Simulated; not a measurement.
## Magnetic state of NiPt3 from several starts

A self-consistent run ends on one state, which hangs on the start. Several orders of NiPt3 are therefore started and their energies compared.

Program: an electronic-structure code. Level of theory: PBEsol; plane-wave spin-polarised DFT, collinear, PAW, self-consistent single point; PAW set soft_1. Results are calculated unless marked as measured.

### 1. The starting structure

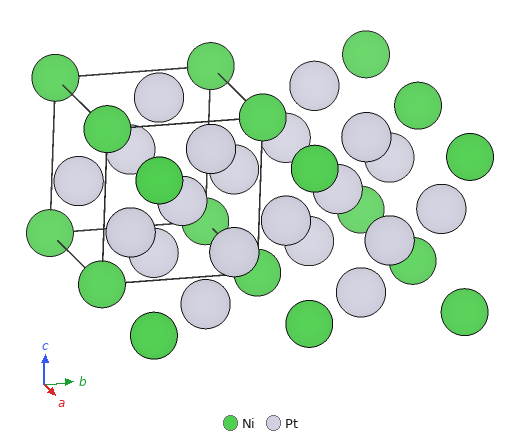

The starting structure, seen slightly off an axis (nickel green, platinum light grey). 2×2×1 cells are drawn. Some periodic images of atoms are drawn too.

### 2. Start 1: ferro +

The first start has every moment pointing the same way.

Contents of input.yaml:

```yaml
crystal:
  lattice:
    - [3.8550366, 0.0, 0.0]
    - [0.0, 3.8550366, 0.0]
    - [0.0, 0.0, 3.8550366]
  atoms:
    - { symbol: Ni, position: [0.0, 0.0, 0.0], spin: 1.0 }
    - { symbol: Pt, position: [0.0, 0.5, 0.5] }
    - { symbol: Pt, position: [0.5, 0.0, 0.5] }
    - { symbol: Pt, position: [0.5, 0.5, 0.0] }
magnetization:
  spin_polarized: true
kpoints:
  mp_grid: { grid: [10, 10, 10] }
hamiltonian:
  xc: pbesol
  pseudopotentials: { kind: paw, paw: { folder: soft_1 }, xc_functional: pbe }
scf:
  occupations: { method: fermi_dirac, width: 0.1 }
  lower_state_search: "off"
checkpoint:
  write: ground.run
  compress: false
  write_wavefunctions: false
  write_every: 100000
```

Command:

```bash
$ dft run input.yaml --threads 4 --pin off --max-ram 8192MiB --backend cpu --events-out ev --progress --plain --runs-dir out
```

Numbers of over 12 decimals in the logs are rounded to 6 here.

What it wrote:

```text
Engine: dft, aarch64-unknown-linux-gnu
Pseudopotentials: kind: paw
Pseudopotential: Ni, paw, valence charge 18, recommended cutoff 420 eV (normal), soft_1/Ni.paw
Pseudopotential: Pt, paw, valence charge 18, recommended cutoff 420 eV (normal), soft_1/Pt.paw
Functional definition: PBEsol
  exchange = pbesol_x
  correlation = pbesol_c
Crystal: 4 atoms, lattice volume = 57.291 Å³
Basis set: ecut = 420 eV, 1141 PW (Γ)
Bands: 44, of which v1, the nominal top of the filled ones, is band 36 counted from 1 (35 counted from 0)
Symmetry: 48 space group operations
Space group: Pm-3m (ITA 221), of the structure as read, at distance tolerance 3.9e-5 Å
Magnetic group: BNS 221.92 (UNI 1594), of the structure as read, at distance tolerance 3.9e-5 Å
k-points: 56 of 1000
Non-local potential: Ni, projectors of the file, l = 0: 3, l = 1: 2, l = 2: 3, l = 3: 1
Non-local potential: Pt, projectors of the file, l = 0: 3, l = 1: 2, l = 2: 2, l = 3: 1
PAW form: soft (Blöchl's): semilocal exchange-correlation on the pseudo side does not see the compensation charge
PAW frozen core: Ni, regenerated for the run's functional, and the local potential with it (the file was generated under x = pbe(κ = 0.804, μ = 0.219515), c = pbe(β = 0.066725))
PAW frozen core: Pt, regenerated for the run's functional, and the local potential with it (the file was generated under x = pbe(κ = 0.804, μ = 0.219515), c = pbe(β = 0.066725))
PAW one-centre angular grid: Ni, 590 points (default); XC on 64 Gauss nodes
PAW one-centre angular grid: Pt, 590 points (default); XC on 64 Gauss nodes
Initial density: superposition of atomic densities (chi_scale 0.1, normalization cell)
Starting moments: Σ|m| = 1 μB on 1 of 4 sites
Initial wavefunctions: pseudopotential atomic-orbital guess
Functional: x = pbesol(κ = 0.804, μ = 0.123457), c = pbesol(β = 0.046)
SCF iter   1: F=—  HF=-42966.564315 eV  |F-HF|=—  |Δ(HF+E_count)|=         —  Δρ=1.68e-1 (↑7.87e-2 ↓1.68e-1)  dr2=3.62e1  dr2_m=1.59e0  M=0.108 μB ∫|m|=0.137 μB  β_m=0.30  ethr=3.10e-3  ⟨swp⟩=5.5  Hψ=15819  notcnv=0  defer=18
preconditioner: auto → Kerker (q_TF=auto, 2.834 Å⁻¹)  [metal: Δε(μ)=0.012 eV  Ē_g=9.084 eV  σ=0.100 eV  W_gap=0.03  n_scr=26 (ndim 8)  ℏωp=31.0 eV  f_vac=0.000  D(μ)=3.42/eV (n_scr^D=32)]
spin=Collinear: Kerker preconditioning applied to the charge; magnetization (m = ρ↑ − ρ↓) channel mixes plain (no charge-response kernel on spin).
SCF iter   2: F=—  HF=-42962.834060 eV  |F-HF|=—  |Δ(HF+E_count)|=    3.73e0  Δρ=8.43e-2 (↑6.75e-2 ↓8.43e-2)  dr2=6.88e0  dr2_m=5.14e-2  M=1.061 μB ∫|m|=1.078 μB  β_m=1.00  ethr=3.10e-3  ⟨swp⟩=3.0  Hψ=11185  notcnv=0  defer=139
SCF iter   3: F=—  HF=-42962.207526 eV  |F-HF|=—  |Δ(HF+E_count)|=   6.27e-1  Δρ=7.85e-2 (↑3.20e-2 ↓7.85e-2)  dr2=7.36e0  dr2_m=6.50e-1  M=0.387 μB ∫|m|=0.455 μB  β_m=0.30  ethr=3.10e-3  ⟨swp⟩=2.2  Hψ=10666  notcnv=0  defer=109
SCF iter   4: F=—  HF=-42961.972958 eV  |F-HF|=—  |Δ(HF+E_count)|=   2.35e-1  Δρ=1.19e-1 (↑6.02e-2 ↓1.19e-1)  dr2=1.52e1  dr2_m=5.14e-1  M=1.435 μB ∫|m|=1.466 μB  β_m=1.00  ethr=3.10e-3  ⟨swp⟩=2.4  Hψ=8233  notcnv=0  defer=123
SCF iter   5: F=—  HF=-42961.462723 eV  |F-HF|=—  |Δ(HF+E_count)|=   5.10e-1  Δρ=6.96e-2 (↑1.74e-2 ↓6.96e-2)  dr2=1.98e0  dr2_m=9.07e-1  M=0.694 μB ∫|m|=0.763 μB  β_m=0.30  ethr=3.10e-3  ⟨swp⟩=2.0  Hψ=7437  notcnv=0  defer=116
SCF iter   6: F=—  HF=-42961.405368 eV  |F-HF|=—  |Δ(HF+E_count)|=   5.74e-2  Δρ=1.49e-2 (↑1.49e-2 ↓1.18e-2)  dr2=8.65e-3  dr2_m=9.28e-2  M=1.011 μB ∫|m|=1.068 μB  β_m=0.30  ethr=2.75e-3  ⟨swp⟩=2.0  Hψ=6133  notcnv=0  defer=127
SCF iter   7: F=—  HF=-42961.429716 eV  |F-HF|=—  |Δ(HF+E_count)|=   2.43e-2  Δρ=1.39e-2 (↑8.97e-3 ↓1.39e-2)  dr2=1.33e-2  dr2_m=6.80e-2  M=0.974 μB ∫|m|=1.035 μB  β_m=0.30  ethr=1.20e-5  ⟨swp⟩=2.2  Hψ=7582  notcnv=0  defer=128
SCF iter   8: F=—  HF=-42961.445590 eV  |F-HF|=—  |Δ(HF+E_count)|=   1.59e-2  Δρ=1.38e-2 (↑5.35e-3 ↓1.38e-2)  dr2=4.35e-2  dr2_m=4.75e-2  M=0.946 μB ∫|m|=1.010 μB  β_m=0.30  ethr=1.20e-5  ⟨swp⟩=2.0  Hψ=8057  notcnv=0  defer=128
Mixer restart at iter 8: flushing history
spin-set hold released at iteration 8 (site moments contracting): the magnetisation degrees of freedom join the quasi-Newton model from the next iteration; the mixer history was flushed
SCF iter   9: F=—  HF=-42961.453819 eV  |F-HF|=—  |Δ(HF+E_count)|=   8.23e-3  Δρ=8.21e-3 (↑8.21e-3 ↓4.68e-3)  dr2=7.15e-2  dr2_m=1.94e-3  M=1.044 μB ∫|m|=1.107 μB  β_m=0.26  ethr=1.20e-5  ⟨swp⟩=2.0  Hψ=9034  notcnv=0  defer=128
SCF iter  10: F=—  HF=-42961.452801 eV  |F-HF|=—  |Δ(HF+E_count)|=   1.02e-3  Δρ=1.00e-2 (↑2.61e-3 ↓1.00e-2)  dr2=3.17e-2  dr2_m=2.04e-2  M=0.954 μB ∫|m|=1.020 μB  β_m=0.20  ethr=1.20e-5  ⟨swp⟩=2.0  Hψ=9680  notcnv=0  defer=126
SCF iter  11: F=—  HF=-42961.454343 eV  |F-HF|=—  |Δ(HF+E_count)|=   1.54e-3  Δρ=4.20e-3 (↑2.12e-3 ↓4.20e-3)  dr2=2.85e-3  dr2_m=5.21e-3  M=0.984 μB ∫|m|=1.051 μB  β_m=0.65  ethr=1.20e-5  ⟨swp⟩=1.1  Hψ=5256  notcnv=0  defer=121
SCF iter  12: F=—  HF=-42961.456078 eV  |F-HF|=—  |Δ(HF+E_count)|=   1.74e-3  Δρ=6.55e-4 (↑6.55e-4 ↓1.82e-4)  dr2=1.77e-4  dr2_m=6.61e-5  M=1.011 μB ∫|m|=1.080 μB  β_m=0.82  ethr=3.96e-6  ⟨swp⟩=2.0  Hψ=5698  notcnv=0  defer=121
SCF iter  13: F=—  HF=-42961.456232 eV  |F-HF|=—  |Δ(HF+E_count)|=   1.54e-4  Δρ=4.61e-4 (↑1.17e-4 ↓4.61e-4)  dr2=1.62e-4  dr2_m=1.71e-5  M=1.015 μB ∫|m|=1.086 μB  β_m=0.91  ethr=2.46e-7  ⟨swp⟩=2.0  Hψ=7552  notcnv=0  defer=121
SCF iter  14: F=—  HF=-42961.456241 eV  |F-HF|=—  |Δ(HF+E_count)|=   8.64e-6  Δρ=2.85e-4 (↑1.17e-4 ↓2.85e-4)  dr2=6.84e-5  dr2_m=4.08e-6  M=1.019 μB ∫|m|=1.091 μB  β_m=0.62  ethr=2.25e-7  ⟨swp⟩=1.0  Hψ=4827  notcnv=0  defer=121
SCF iter  15: F=—  HF=-42961.456229 eV  |F-HF|=—  |Δ(HF+E_count)|=   1.13e-5  Δρ=4.05e-5 (↑9.22e-6 ↓4.05e-5)  dr2=1.09e-6  dr2_m=2.44e-7  M=1.025 μB ∫|m|=1.098 μB  β_m=0.81  ethr=9.50e-8  ⟨swp⟩=1.5  Hψ=5079  notcnv=0  defer=121
SCF iter  16: F=—  HF=-42961.456230 eV  |F-HF|=—  |Δ(HF+E_count)|=   1.75e-7  Δρ=4.25e-5 (↑9.40e-6 ↓4.25e-5)  dr2=1.48e-6  dr2_m=1.71e-7  M=1.026 μB ∫|m|=1.099 μB  β_m=0.91  ethr=1.51e-9  ⟨swp⟩=1.6  Hψ=5293  notcnv=0  defer=121
SCF iter  17: F=—  HF=-42961.456230 eV  |F-HF|=—  |Δ(HF+E_count)|=   4.71e-8  Δρ=1.43e-5 (↑5.05e-6 ↓1.43e-5)  dr2=1.85e-7  dr2_m=1.15e-8  M=1.026 μB ∫|m|=1.099 μB  β_m=0.71  ethr=1.51e-9  ⟨swp⟩=1.0  Hψ=4805  notcnv=0  defer=121
SCF iter  18: F=-42961.456230 eV  HF=-42961.456230 eV  |F-HF|=1.24e-10  |Δ(HF+E_count)|=   8.05e-9  Δρ=3.72e-7 (↑3.26e-7 ↓3.72e-7)  dr2=2.52e-10  dr2_m=2.75e-11  M=1.026 μB ∫|m|=1.099 μB  ethr=1.39e-10  ⟨swp⟩=2.0  Hψ=9400  notcnv=0
SCF 1 converged in 18 iterations: F = -42961.456230 eV  dr2 = 2.52e-10
  greatest PAW one-centre occupation: 1.001 electrons in one spin orbital (limit 2), on the Ni atom at site 0 (counted from 0), in its partial waves of l = 1
SCF converged after 18 iterations
Magnetization: 1.0258 μB (36.5129 up, 35.4871 down)
Absolute magnetization: 1.0991 μB (∫|ρ↑−ρ↓|, with the PAW one-centre terms)
Spin contamination: 0.0407 ħ² per cell (⟨S²⟩ above its minimum at these occupations)
Per-site moments (μB) at R_I (Å): [(0.647863, 1.124443), (0.136546, 1.124443), (0.136546, 1.124443), (0.136546, 1.124443)]
Free energy (F): -42961.456230 eV
Harris-Foulkes:  -42961.456230 eV  (|F-HF|=1.24e-10)
Internal energy: -42961.246371 eV  (E = F + TS)
E sigma→0 (E₀):  -42961.351300 eV
Entropy (-TS):   -0.209858 eV (-52.465 meV/atom)
Fermi energy:    21.619425 eV
--- Per-component energies (eV) ---
  E_band       = -699.925837
  E_kinetic    = 2126.646188
  E_local      = -7249.849796  (includes V_loc(G=0)·N_el)
  E_nonlocal   = 507.685180
  E_hartree    = 3215.696884
  E_xc         = -804.295033
  E_vxc        = -956.867470  (∫ρ·V_xc dr)
  E_paw        = -29660.707229  (= ΣΔE_a)
  E_vpaw       = -1558.938190  (= ΣTr[D̂ρ^β])
  E_aug_tail   = 0.004275  (compensation charges beyond the density's cutoff)
  E_ewald      = -11097.485224
  E_core_change = 1.058383  (= ΣΔE_core)
  E_smearing   = -0.209858  (= −TS)
  E_closure    = -0.000000  (closes the sum)
  Σ components = -42961.456230   (vs F -42961.456230, Δ=0.00e0)
```

The job ended after 9.8 s (4 threads of Arm Neoverse V1, shared host; peak memory 0.49 GiB; 26 s of CPU time).

Site moment by atom:

```tsv
atom	site moment (μB)
Ni1	0.648
Pt2	0.137
Pt3	0.137
Pt4	0.137
```

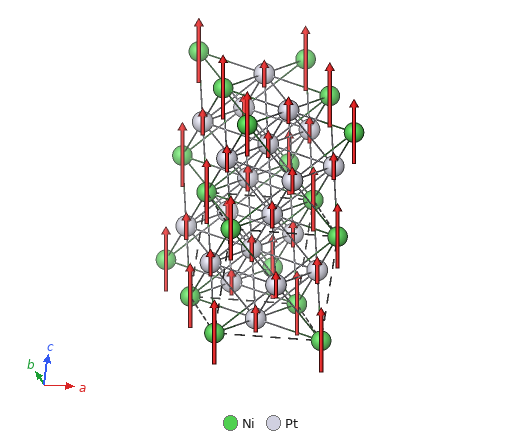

Site moment as arrows, the longest 0.648 μB. Up and down stand for the sign. Arrows give size and sign along the axis of quantisation, drawn up and down the page. Each arrow also spans its atom, so small moments look longer than they are. 1×2×2 cells are drawn. Some periodic images of atoms are drawn too.

The run ends ferromagnetic, with moments up to 0.648 μB.

### 3. Run 2 (antiferro q=(1/2,1/2,1/2) +−)

Wavevectors q are in fractions of the reciprocal vectors of the first cell as typed.

Now an order with opposed moments, at the same cutoff and smearing.

This order needs a doubled cell of 8 atoms.

input.yaml, the sections that differ from step 2:

```yaml
crystal:
  lattice:
    - [7.7100732, 0.0, 0.0]
    - [3.8550366, 3.8550366, 0.0]
    - [3.8550366, 0.0, 3.8550366]
  atoms:
    - { symbol: Ni, position: [0.0, 0.0, 0.0], spin: 1.0 }
    - { symbol: Ni, position: [0.5, 0.0, 0.0], spin: -1.0 }
    - { symbol: Pt, position: [0.5, 0.5, 0.5] }
    - { symbol: Pt, position: [0.0, 0.5, 0.5] }
    - { symbol: Pt, position: [0.0, 0.0, 0.5] }
    - { symbol: Pt, position: [0.5, 0.0, 0.5] }
    - { symbol: Pt, position: [0.0, 0.5, 0.0] }
    - { symbol: Pt, position: [0.5, 0.5, 0.0] }
kpoints:
  mp_grid: { grid: [5, 10, 10] }
# magnetization, hamiltonian, scf, checkpoint: as in step 2
```

What it wrote:

```text
[...]
Crystal: 8 atoms, lattice volume = 114.582 Å³
Basis set: ecut = 420 eV, 2229 PW (Γ)
Bands: 88, of which v1, the nominal top of the filled ones, is band 72 counted from 1 (71 counted from 0)
Symmetry: 48 space group operations
[...]
k-points: 28 of 500
[...]
Starting moments: Σ|m| = 2 μB on 2 of 8 sites
Starting magnetic order: antiferromagnet; a translation exchanges its spin sublattices: spin-degenerate at every k-point
[...]
SCF iter   1: F=—  HF=-85933.128955 eV  |F-HF|=—  |Δ(HF+E_count)|=         —  Δρ=1.31e-1 (↑1.31e-1 ↓1.31e-1)  dr2=7.24e1  dr2_m=3.18e0  M=0.000 μB ∫|m|=0.242 μB  β_m=0.30  ethr=3.10e-3  ⟨swp⟩=4.8  Hψ=7581  notcnv=0  defer=47
[...]
SCF iter  19: F=-85922.909076 eV  HF=-85922.909076 eV  |F-HF|=5.38e-10  |Δ(HF+E_count)|=   2.36e-8  Δρ=7.81e-7 (↑7.81e-7 ↓7.81e-7)  dr2=1.71e-9  dr2_m=2.59e-10  M=0.000 μB ∫|m|=1.823 μB  ethr=6.94e-11  ⟨swp⟩=2.0  Hψ=6125  notcnv=0
SCF 1 converged in 19 iterations: F = -85922.909076 eV  dr2 = 1.71e-9
[...]
SCF converged after 19 iterations
Magnetization: 0.0000 μB (72.0000 up, 72.0000 down)
Absolute magnetization: 1.8430 μB (∫|ρ↑−ρ↓|, with the PAW one-centre terms)
[...]
Per-site moments (μB) at R_I (Å): [(0.738512, 1.124443), (-0.738512, 1.124443), (-2.8914300799965115e-18, 1.124443), (8.71811016715474e-18, 1.124443), (-1.9144188256890557e-17, 1.124443), (1.4020492576394195e-17, 1.124443), (-3.806869269725118e-17, 1.124443), (4.7928195907960636e-17, 1.124443)]
Free energy (F): -85922.909076 eV
[...]
Internal energy: -85922.498768 eV  (E = F + TS)
E sigma→0 (E₀):  -85922.703922 eV
Entropy (-TS):   -0.410309 eV (-51.289 meV/atom)
Fermi energy:    21.613351 eV
[...]
```

Elapsed: 8.1 s, on 4 threads; peak memory 0.77 GiB.

Site moment by atom:

```tsv
atom	site moment (μB)
Ni1	0.739
Ni2	-0.739
Pt3	0.000
Pt4	0.000
Pt5	0.000
Pt6	0.000
Pt7	0.000
Pt8	0.000
```

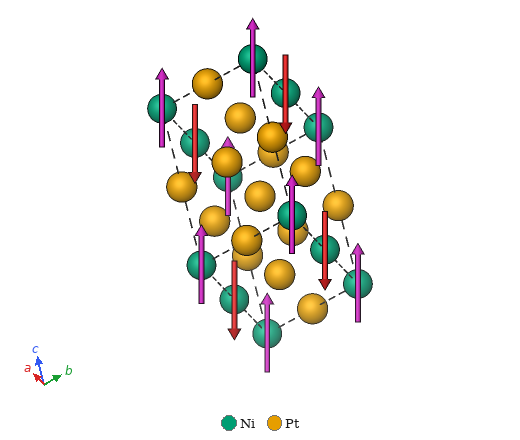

Site moment as arrows, the longest 0.739 μB. Up and down stand for the sign. Arrows give size and sign along the axis of quantisation, drawn up and down the page. The two directions have two colours. Some periodic images of atoms are drawn too.

The run ends antiferromagnetic, with moments up to 0.739 μB, 0.423 meV an atom above the first run in free energy.

[end of part 1 of 2]

[Logs and program files are shortened in this print: banners, set-up blocks, solver, clock and traceback lines can be left out without a mark of their own.]

[Logs are printed without paths, hosts, clocks, repeated set-up lines and the standing remarks that a program may print on its own settings, such as how far it seeks lower states.]

[Hosts, paths, dates, database ids (printed as entryN), source tags and the programs' standing remarks are cut or masked in the printed files.]

[Where a cell is said to come from a database of computed structures, the database is the Materials Project.]
